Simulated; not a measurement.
# SiO2 (Fddd): G0W0 levels on several kinds of atomic data

Aim: G0W0 levels of SiO2 (Fddd) at Γ with PAW set soft_1, hard PAW, norm-conserving and all-electron data.

Program: an electronic-structure code. Level of theory: G0W0 on LDA, plane waves, several kinds of atomic data. Results are calculated unless marked as measured.

## (1) Starting point

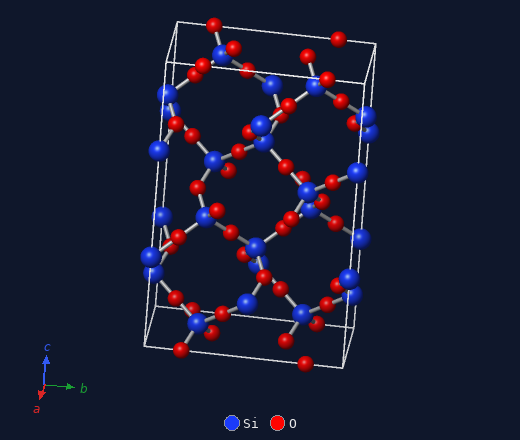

The cell as given, slightly off an axis (silicon blue, oxygen red). This picture shows the conventional cell, with its axes. Bonds to atoms that aren't drawn are left out. Some periodic images of atoms are drawn too.

The cell and positions are those that the Materials Project relaxed with its own functionals (PBE, PBE+U or r2SCAN), kept fixed.

## (2) PAW set soft_1 data

Now the one-shot GW correction: screening in the RPA, then the self-energy of the levels asked for. This step takes PAW set soft_1 files.

This step: G0W0 on LDA, plane waves, PAW; PAW set soft_1.

Input file input.yaml:

```yaml
crystal:
  lattice:
    - [0.0, 4.71625711, 7.3627753715]
    - [2.3595806657, 0.0, 7.3627753715]
    - [2.3595806657, 4.71625711, 0.0]
  atoms:
    - { symbol: Si, position: [0.56323108, 0.56323108, 0.93676892] }
    - { symbol: Si, position: [0.31323108, 0.31323108, 0.68676892] }
    - { symbol: Si, position: [0.68676892, 0.68676892, 0.31323108] }
    - { symbol: Si, position: [0.93676892, 0.93676892, 0.56323108] }
    - { symbol: O, position: [0.625, 0.125, 0.625] }
    - { symbol: O, position: [0.625, 0.625, 0.125] }
    - { symbol: O, position: [0.625, 0.625, 0.625] }
    - { symbol: O, position: [0.125, 0.625, 0.625] }
    - { symbol: O, position: [0.1865604, 0.8134396, 0.1865604] }
    - { symbol: O, position: [0.8134396, 0.1865604, 0.8134396] }
    - { symbol: O, position: [0.4365604, 0.0634396, 0.4365604] }
    - { symbol: O, position: [0.0634396, 0.4365604, 0.0634396] }
kpoints:
  mp_grid: { grid: [2, 2, 2] }
hamiltonian:
  xc: lda
  pseudopotentials: { kind: paw, paw: { folder: soft_1 }, xc_functional: pbe }
scf:
  occupations: { method: fixed }
gw:
  n_empty_bands: 683
  ecut_chi: 150.0
  qp_bands: [v6, c3]
  qp_kpoints: [[0, 0, 0]]
  screening: { model: contour_deformation }
```

Launch:

```sh
> dft run input.yaml --threads 2 --pin off --max-ram 92160MiB --backend cuda --events-out ev --progress --plain --runs-dir out --devices 1 --max-vram 13GiB
```

Numbers of over 12 decimals in the logs are rounded to 6 here.

Output:

```text
GPUs: using 1 of 1 available (devices: 1).
Engine: dft, x86_64-unknown-linux-gnu
Pseudopotentials: kind: paw
Pseudopotential: Si, paw, valence charge 4, recommended cutoff 420 eV (normal), soft_1/Si.paw
Pseudopotential: O, paw, valence charge 6, recommended cutoff 420 eV (normal), soft_1/O.paw
Functional definition: SPW92
  exchange = slater_x
  correlation = pw_c
device memory: the entry about to start is reckoned to put 2.7 GiB on a device that reports 52.3 GiB free (of which the cap on the GPU budget leaves the run 13.0 GiB)
GPU FFT provider: cuFFT
GPU libraries: cuBLAS 13.8.2, cuFFT 12.4.0, cuSOLVER 12.3.4
Crystal: 12 atoms, lattice volume = 163.872 Å³
Basis set: ecut = 420 eV, 3169 PW (Γ)
Bands: 44, of which v1, the nominal top of the filled ones, is band 32 counted from 1 (31 counted from 0)
Symmetry: 8 space group operations
Space group: Fddd (ITA 70), of the structure as read, at distance tolerance 5.5e-5 Å
k-points: 5 of 8
Non-local potential: Si, projectors of the file, l = 0: 2, l = 1: 2, l = 2: 1
Non-local potential: O, projectors of the file, l = 0: 2, l = 1: 2, l = 2: 1
PAW form: soft (Blöchl's): semilocal exchange-correlation on the pseudo side does not see the compensation charge
PAW frozen core: Si, regenerated for the run's functional, and the local potential with it (the file was generated under x = pbe(κ = 0.804, μ = 0.219515), c = pbe(β = 0.066725))
PAW frozen core: O, regenerated for the run's functional, and the local potential with it (the file was generated under x = pbe(κ = 0.804, μ = 0.219515), c = pbe(β = 0.066725))
PAW one-centre angular grid: Si, 110 points (default); XC on 64 Gauss nodes
PAW one-centre angular grid: O, 110 points (default); XC on 64 Gauss nodes
Initial density: superposition of atomic densities (chi_scale 0.1, normalization cell, long waves kept (reshape's long-wave potential 0.01 eV rms))
Initial wavefunctions: pseudopotential atomic-orbital guess
GPU buffer pool allocated for 116640 grid points (all kernels)
GPU transforms: local potential and band sums: pruned to the plane-wave sphere, on 60×54×36
Functional: x = slater, c = lda
SCF iter   1: F=—  HF=-6897.260120 eV  |F-HF|=—  |Δ(HF+E_count)|=         —  Δρ=1.22e-1  dr2=2.18e1  ethr=3.10e-3  ⟨swp⟩=4.8  Hψ=916  notcnv=0  defer=40
preconditioner: auto → Resta (q_TF=auto, 2.333 Å⁻¹)  ε∞=2.7  [insulator: Δε(μ)=7.136 eV  Ē_g=17.923 eV  n_scr=30 (ndim 8)  ℏωp=23.2 eV  f_vac=0.049  ε∞_Penn≈2.7]
SCF iter   2: F=—  HF=-6891.026337 eV  |F-HF|=—  |Δ(HF+E_count)|=    6.23e0  Δρ=4.14e-2  dr2=1.16e0  ethr=3.10e-3  ⟨swp⟩=3.6  Hψ=563  notcnv=0  defer=42
SCF iter   3: F=—  HF=-6890.768617 eV  |F-HF|=—  |Δ(HF+E_count)|=   2.58e-1  Δρ=1.97e-2  dr2=3.59e-1  ethr=1.81e-3  ⟨swp⟩=1.8  Hψ=204  notcnv=0  defer=49
SCF iter   4: F=—  HF=-6890.685915 eV  |F-HF|=—  |Δ(HF+E_count)|=   8.27e-2  Δρ=1.57e-3  dr2=3.58e-3  ethr=5.61e-4  ⟨swp⟩=2.6  Hψ=341  notcnv=0  defer=49
SCF iter   5: F=—  HF=-6890.688370 eV  |F-HF|=—  |Δ(HF+E_count)|=   2.46e-3  Δρ=1.40e-3  dr2=2.26e-3  ethr=5.60e-6  ⟨swp⟩=2.4  Hψ=410  notcnv=0  defer=50
SCF iter   6: F=—  HF=-6890.687896 eV  |F-HF|=—  |Δ(HF+E_count)|=   4.74e-4  Δρ=2.68e-4  dr2=8.96e-5  ethr=3.53e-6  ⟨swp⟩=2.0  Hψ=326  notcnv=0  defer=50
SCF iter   7: F=—  HF=-6890.687920 eV  |F-HF|=—  |Δ(HF+E_count)|=   2.42e-5  Δρ=5.09e-5  dr2=3.08e-6  ethr=1.40e-7  ⟨swp⟩=2.0  Hψ=328  notcnv=0  defer=47
SCF iter   8: F=—  HF=-6890.687922 eV  |F-HF|=—  |Δ(HF+E_count)|=   2.04e-6  Δρ=8.51e-6  dr2=1.07e-7  ethr=4.81e-9  ⟨swp⟩=2.2  Hψ=355  notcnv=0  defer=47
SCF iter   9: F=-6890.687922 eV  HF=-6890.687922 eV  |F-HF|=2.69e-9  |Δ(HF+E_count)|=   7.23e-8  Δρ=1.09e-6  dr2=3.65e-9  ethr=1.56e-10  ⟨swp⟩=14.4  Hψ=1183  notcnv=0
SCF 1 converged in 9 iterations: F = -6890.687922 eV  dr2 = 3.65e-9
[...]
device memory: the entry about to start is reckoned to put 3.3 GiB on a device that reports 50.1 GiB free (of which the cap on the GPU budget leaves the run 13.0 GiB)
NSCF: frozen V_eff on 5 k-points
[...]
device memory: the entry about to start is reckoned to put 4.1 GiB on a device that reports 49.4 GiB free (of which the cap on the GPU budget leaves the run 13.0 GiB)
NSCF: frozen V_eff on 5 k-points
G₀W₀ screening: q 1/5
[... further progress lines ...]
device memory: the entry about to start is reckoned to put 1.1 GiB on a device that reports 47.9 GiB free (of which the cap on the GPU budget leaves the run 13.0 GiB)
NSCF: frozen V_eff on 1 k-points
device memory: the entry about to start is reckoned to put 1.1 GiB on a device that reports 48.0 GiB free (of which the cap on the GPU budget leaves the run 13.0 GiB)
NSCF: frozen V_eff on 1 k-points
SCF converged after 9 iterations
Free energy (F): -6890.687922 eV
Harris-Foulkes:  -6890.687922 eV  (|F-HF|=2.69e-9)
Internal energy: -6890.687922 eV  (E = F + TS)
E sigma→0 (E₀):  -6890.687922 eV
Fermi energy:    1.449274 eV
--- Per-component energies (eV) ---
  E_band       = -345.262160
  E_kinetic    = 1546.720415
  E_local      = -4240.364750  (includes V_loc(G=0)·N_el)
  E_nonlocal   = 528.946504
  E_hartree    = 1558.420410
  E_xc         = -789.606861
  E_vxc        = -919.863735  (∫ρ·V_xc dr)
  E_paw        = -3165.265344  (= ΣΔE_a)
  E_vpaw       = -377.548704  (= ΣTr[D̂ρ^β])
  E_aug_tail   = 0.006886  (compensation charges beyond the density's cutoff)
  E_ewald      = -2330.657877
  E_core_change = 1.112695  (= ΣΔE_core)
  E_smearing   = -0.000000  (= −TS)
  E_closure    = 0.000000  (closes the sum)
  Σ components = -6890.687922   (vs F -6890.687922, Δ=0.00e0)
--- Band table (eV; the first three rows and the last of 5) ---
  k-point 0: bands = [... 28 lower, 0.8092, 1.0113, 1.4136, 1.4493, 6.9821, 9.5140, 9.5650, 9.9044, ... 8 higher]
  k-point 1: bands = [... 28 lower, 0.8305, 0.8759, 1.1269, 1.1876, 9.4077, 9.9777, 10.2065, 10.7007, ... 8 higher]
  k-point 2: bands = [... 28 lower, 0.5444, 0.5444, 1.3301, 1.3301, 9.4746, 9.4746, 10.2290, 10.2290, ... 8 higher]
  k-point 4: bands = [... 28 lower, 0.8171, 0.8171, 1.2846, 1.2846, 8.1268, 8.1268, 10.0027, 10.0027, ... 8 higher]
--- G₀W₀: contour deformation, 6 samples at zero and on the imaginary axis and 1 off it, 8 q-points, 683 empty bands' worth ---
  eigenvalues of the whole cell's RPA ε∞ on this k-mesh (on a slab, of 1 + 4πα/V) = 2.3064, 2.3185, 2.3409; static W/v taken at q = 0 is 0.430369
  bands read: the sum over 715 bands ends inside a degenerate multiplet in 3 slots, whose members it reads at an even weight; the widest, k=2: bands 715 to 716 (counted from 1) at 1/2 each
    ik  band        ε_KS         Σx   Σc(E_QP)       V_xc       Z   E_QP_lin       E_QP  E_QP is
     0    27      0.2666   -25.8719     4.2249   -19.8163  0.7982    -1.5964    -1.5640  root
     0    28      0.6721   -25.5827     4.0847   -19.7174  0.8001    -1.1384    -1.1084  root
     0    29      0.8092   -26.4061     4.1037   -20.5496  0.8016    -0.9711    -0.9436  root
     0    30      1.0113   -26.6246     4.1559   -20.7253  0.8005    -0.7591    -0.7320  root
     0    31      1.4136   -26.9779     4.1001   -21.2000  0.8014    -0.2882    -0.2641  root
     0    32      1.4493   -26.6321     4.0995   -20.8382  0.8011    -0.2701    -0.2451  root
     0    33      6.9821    -6.9023    -3.4077   -11.7602  0.8657     8.4440     8.4323  root
     0    34      9.5140    -6.0719    -3.9779   -11.8404  0.8601    11.3252    11.3046  root
     0    35      9.5650    -5.5525    -3.9547   -11.2716  0.8616    11.3495    11.3294  root
```

The job ended after 15 s (1 × NVIDIA H100 80GB HBM3 (shared by 6 runs) with 2 threads of AMD EPYC 7R13 (Zen 3), shared host; peak memory 1.5 GiB).

This step gave:

```
bands summed                                 : 715
RPA ε∞ on this mesh (eigenvalues)            : 2.306, 2.318, 2.341
plane waves in the screening matrix          : 699
q-points in the mesh                         : 8
least direct G0W0 gap on the computed points : 8.677 eV
```

## (3) Hard PAW data

This step: G0W0 on LDA, plane waves, PAW.

Changes to input.yaml since step 2:

```diff
@@ -22,3 +22,3 @@
   xc: lda
-  pseudopotentials: { kind: paw, paw: { folder: soft_1 }, xc_functional: pbe }
+  pseudopotentials: { kind: paw, source: dft }
 scf:
```

Output:

```text
GPUs: using 1 of 1 available (devices: 1).
[...]
GPU FFT provider: cuFFT
GPU libraries: cuBLAS 13.8.2, cuFFT 12.4.0, cuSOLVER 12.3.4
Crystal: 12 atoms, lattice volume = 163.872 Å³
Basis set: ecut = 930 eV, 10581 PW (Γ)
Bands: 44, of which v1, the nominal top of the filled ones, is band 32 counted from 1 (31 counted from 0)
Symmetry: 8 space group operations
[...]
k-points: 5 of 8
[...]
GPU buffer pool allocated for 540000 grid points (all kernels)
[...]
SCF iter   1: F=—  HF=-6897.377449 eV  |F-HF|=—  |Δ(HF+E_count)|=         —  Δρ=1.25e-1  dr2=2.23e1  ethr=3.10e-3  ⟨swp⟩=5.4  Hψ=1038  notcnv=0  defer=48
[...]
SCF iter   8: F=-6890.443741 eV  HF=-6890.443741 eV  |F-HF|=7.42e-8  |Δ(HF+E_count)|=   3.01e-6  Δρ=6.65e-6  dr2=7.20e-8  ethr=1.56e-10  ⟨swp⟩=15.4  Hψ=1415  notcnv=0
SCF 1 converged in 8 iterations: F = -6890.443741 eV  dr2 = 7.20e-8
[...]
NSCF: frozen V_eff on 5 k-points
[...]
G₀W₀ screening: q 1/5
[... further progress lines ...]
[...]
SCF converged after 8 iterations
Free energy (F): -6890.443741 eV
[...]
Internal energy: -6890.443741 eV  (E = F + TS)
E sigma→0 (E₀):  -6890.443741 eV
Fermi energy:    1.467773 eV
[...]
--- Band table (eV; the first three rows and the last of 5) ---
  k-point 0: bands = [... 28 lower, 0.8262, 1.0286, 1.4318, 1.4678, 7.0037, 9.5245, 9.5749, 9.9236, ... 8 higher]
  k-point 1: bands = [... 28 lower, 0.8476, 0.8931, 1.1442, 1.2051, 9.4285, 9.9979, 10.2161, 10.7118, ... 8 higher]
  k-point 2: bands = [... 28 lower, 0.5600, 0.5600, 1.3485, 1.3485, 9.4972, 9.4972, 10.2475, 10.2475, ... 8 higher]
  k-point 4: bands = [... 28 lower, 0.8341, 0.8341, 1.3028, 1.3028, 8.1486, 8.1486, 10.0159, 10.0159, ... 8 higher]
[...]
0    27      0.2836   -25.8455     4.1880   -19.7924  0.7981    -1.6152    -1.5814  root
     0    28      0.6885   -25.5623     4.0477   -19.6984  0.8000    -1.1589    -1.1276  root
     0    29      0.8262   -26.3843     4.0632   -20.5300  0.8015    -0.9937    -0.9649  root
     0    30      1.0286   -26.6232     4.1165   -20.7202  0.8004    -0.7865    -0.7579  root
     0    31      1.4318   -26.9762     4.0582   -21.1951  0.8013    -0.3167    -0.2912  root
     0    32      1.4678   -26.6335     4.0594   -20.8347  0.8011    -0.2981    -0.2717  root
     0    33      7.0037    -6.8978    -3.4063   -11.7544  0.8658     8.4657     8.4540  root
     0    34      9.5245    -5.9566    -3.9998   -11.7556  0.8599    11.3445    11.3236  root
     0    35      9.5749    -5.4325    -3.9784   -11.1866  0.8614    11.3710    11.3506  root
```

It took 20 s on 1 × NVIDIA H100 80GB HBM3 (shared by 6 runs) with 2 threads; peak memory 2.3 GiB; 21 s of CPU time.

This step gave:

- bands summed: 715
- RPA ε∞ on this mesh (eigenvalues): 2.304, 2.316, 2.338
- plane waves in the screening matrix: 699
- q-points in the mesh: 8
- least direct G0W0 gap on the computed points: 8.726 eV

## (4) Norm-conserving data

This step: G0W0 on LDA, plane waves, norm-conserving pseudopotentials.

Changes to input.yaml since step 3:

```diff
@@ -22,3 +22,3 @@
   xc: lda
-  pseudopotentials: { kind: paw, source: dft }
+  pseudopotentials: { kind: nc }
 scf:
```

Output:

```text
GPUs: using 1 of 1 available (devices: 1).
[...]
GPU FFT provider: cuFFT
GPU libraries: cuBLAS 13.8.2, cuFFT 12.4.0, cuSOLVER 12.3.4
Crystal: 12 atoms, lattice volume = 163.872 Å³
Basis set: ecut = 1142.878222 eV, 14363 PW (Γ)
Bands: 44, of which v1, the nominal top of the filled ones, is band 32 counted from 1 (31 counted from 0)
Symmetry: 8 space group operations
[...]
k-points: 5 of 8
[...]
0    30      1.0199   -26.7037     4.1388   -20.7787  0.8006    -0.7947    -0.7662  root
     0    31      1.4189   -27.0582     4.0817   -21.2529  0.8015    -0.3302    -0.3048  root
     0    32      1.4575   -26.7108     4.0810   -20.8899  0.8012    -0.3088    -0.2824  root
     0    33      7.0354    -6.9435    -3.4006   -11.8052  0.8660     8.5083     8.4965  root
     0    34      9.5418    -6.0685    -3.9774   -11.8467  0.8606    11.3634    11.3426  root
     0    35      9.5863    -5.5522    -3.9555   -11.2826  0.8621    11.3814    11.3611  root
[key lines of the parts left out:]
SCF converged after 9 iterations
Free energy (F): -4074.656142 eV
Fermi energy:    1.457468 eV
```

It took 24 s on 1 × NVIDIA H100 80GB HBM3 (shared by 6 runs) with 2 threads; peak memory 2.5 GiB.

This step gave:

- bands summed: 715
- RPA ε∞ on this mesh (eigenvalues): 2.294, 2.307, 2.328
- plane waves in the screening matrix: 699
- least direct G0W0 gap on the computed points: 8.779 eV

## (5) All-electron data

This step: G0W0 on LDA, plane waves, all-electron datasets made for the crystal.

Changes to input.yaml since step 4:

```diff
@@ -22,3 +22,3 @@
   xc: lda
-  pseudopotentials: { kind: nc }
+  pseudopotentials: { kind: all_electron }
 scf:
```

Output:

```text
GPUs: using 1 of 1 available (devices: 1).
[...]
GPU FFT provider: cuFFT
GPU libraries: cuBLAS 13.8.2, cuFFT 12.4.0, cuSOLVER 12.3.4
Crystal: 12 atoms, lattice volume = 163.872 Å³
Basis set: ecut = 2640 eV, 50529 PW (Γ)
Bands: 72, of which v1, the nominal top of the filled ones, is band 60 counted from 1 (59 counted from 0)
Symmetry: 8 space group operations
[...]
k-points: 5 of 8
[...]
0    58      1.8650   -26.6347     4.1239   -20.7318  0.8013     0.0579     0.0860  root
     0    59      2.2681   -26.9864     4.0672   -21.2046  0.8021     0.5286     0.5536  root
     0    60      2.3034   -26.6394     4.0681   -20.8411  0.8019     0.5473     0.5733  root
     0    61      7.8411    -6.9070    -3.4382   -11.7630  0.8665     9.2700     9.2590  root
     0    62     10.3614    -6.0507    -4.0434   -11.8212  0.8611    12.1074    12.0885  root
     0    63     10.4108    -5.5297    -4.0216   -11.2516  0.8625    12.1295    12.1111  root
[key lines of the parts left out:]
SCF converged after 9 iterations
Free energy (F): -47764.723718 eV
Fermi energy:    2.303417 eV
```

Wall time 52 s (1 × NVIDIA H100 80GB HBM3 (shared by 6 runs) with 2 threads); peak memory 6.7 GiB.

Numbers from this step:

```
bands summed                                 : 743
RPA ε∞ on this mesh (eigenvalues)            : 2.316, 2.330, 2.353
plane waves in the screening matrix          : 699
least direct G0W0 gap on the computed points : 8.686 eV
```

## (6) The levels at Γ

LDA levels at Γ, in eV from the top filled level at Γ, which need not be the valence top:

```csv
band,PAW set soft_1,hard PAW,norm-conserving,all-electron
v6,-1.183,-1.184,-1.184,-1.184
v5,-0.777,-0.779,-0.778,-0.780
v4,-0.640,-0.642,-0.647,-0.641
v3,-0.438,-0.439,-0.438,-0.438
v2,-0.036,-0.036,-0.039,-0.035
v1,0.000,0.000,0.000,0.000
c1,5.533,5.536,5.578,5.538
c2,8.065,8.057,8.084,8.058
c3,8.116,8.107,8.129,8.107
```

G0W0 levels at Γ, in eV from the top filled level at Γ, which need not be the valence top:

```csv
band,PAW set soft_1,hard PAW,norm-conserving,all-electron
v6,-1.319,-1.310,-1.317,-1.321
v5,-0.863,-0.856,-0.859,-0.866
v4,-0.699,-0.693,-0.704,-0.701
v3,-0.487,-0.486,-0.484,-0.487
v2,-0.019,-0.020,-0.022,-0.020
v1,0.000,0.000,0.000,0.000
c1,8.677,8.726,8.779,8.686
c2,11.550,11.595,11.625,11.515
c3,11.575,11.622,11.643,11.538
```

Times are wall times on 1 × NVIDIA H100 80GB HBM3 (shared by 6 runs) with 2 threads of AMD EPYC 7R13 (Zen 3), shared host, good to a factor of about two.

```csv
data,cutoff (eV),plane waves,electrons,time,host memory (GiB)
PAW set soft_1,420,3169,64.0,15 s,1.5
hard PAW,930,10581,64.0,20 s,2.3
norm-conserving,1143,14363,64.0,24 s,2.5
all-electron,2640,50529,120.0,52 s,6.7
```

## (7) Outcome

```
PAW set soft_1  : direct gap at Γ 8.68 eV (start 5.53 eV)
hard PAW        : direct gap at Γ 8.73 eV (start 5.54 eV)
norm-conserving : direct gap at Γ 8.78 eV (start 5.58 eV)
all-electron    : direct gap at Γ 8.69 eV (start 5.54 eV)
settings        : 2×2×2 mesh, 683 empty bands, screening to 150 eV
```

In words: Against the all-electron run, the direct G0W0 gap at Γ differs by −0.01 eV (PAW set soft_1), +0.04 eV (hard PAW) and +0.09 eV (norm-conserving), and the starting gap by −0.005, −0.002 and +0.04 eV. The largest difference in any level is +0.11 eV, for c2 on norm-conserving data. All runs share mesh, empty bands and screening cutoff, which are modest; harder data converge more slowly in bands, so part of the differences is basis error.

[Paths, hosts, dates, memory and timing lines, banners, echoed tables and standing remarks are left out of the program output.]

[Logs are printed without paths, hosts, clocks, repeated set-up lines and the standing remarks that a program may print on its own settings, such as how far it seeks lower states.]

[Runs of the session that timed out or met a known fault of the program may be left out.]

[Cells called generated may have been cut or substituted from an entry of the Crystallography Open Database or the Materials Project.]

[Hosts, paths, dates, database ids (printed as entryN), source tags and the programs' standing remarks are cut or masked in the printed files.]
